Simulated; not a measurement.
# Vibrational modes of TaS₂

TaS₂, trigonal, space group R3m (No. 160). The arrows show how the atoms move in three of the vibrations at the zone centre; half a period later all arrows turn round. Modes computed with PBEsol+D3(BJ), with spin–orbit coupling by linear response (a plane-wave cutoff of 420 eV and 18 × 18 × 18 k-points), at the computed lattice constants.

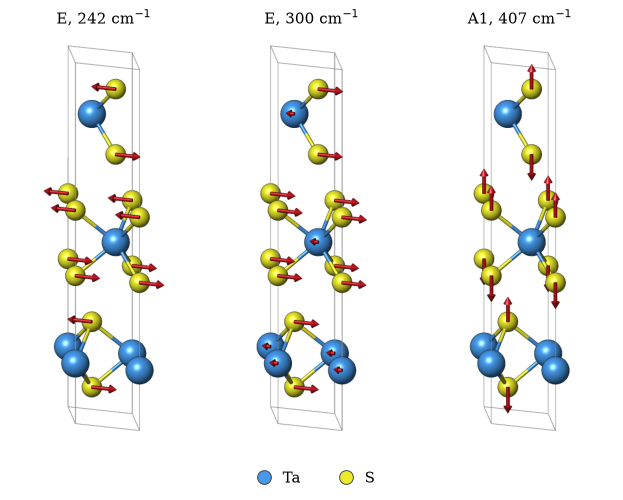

The E mode at 242 cm⁻¹ is twofold, so the motion can also point elsewhere; in it only S atoms move. The E mode at 300 cm⁻¹ is twofold, so the motion can also point elsewhere; in it S has 74 % of the kinetic energy. The A1 mode at 407 cm⁻¹: the Ta atom stays at rest and the S atoms move.

TaS₂ normally takes another structure (P6₃/mmc).

Cost of the run (DFPT phonons, PBEsol+D3(BJ), spin-orbit, TaS2, 3 atoms, k-mesh 18×18×18, cutoff 420 eV): 53 min of wall time on 4 threads of Arm Neoverse V2, shared host.
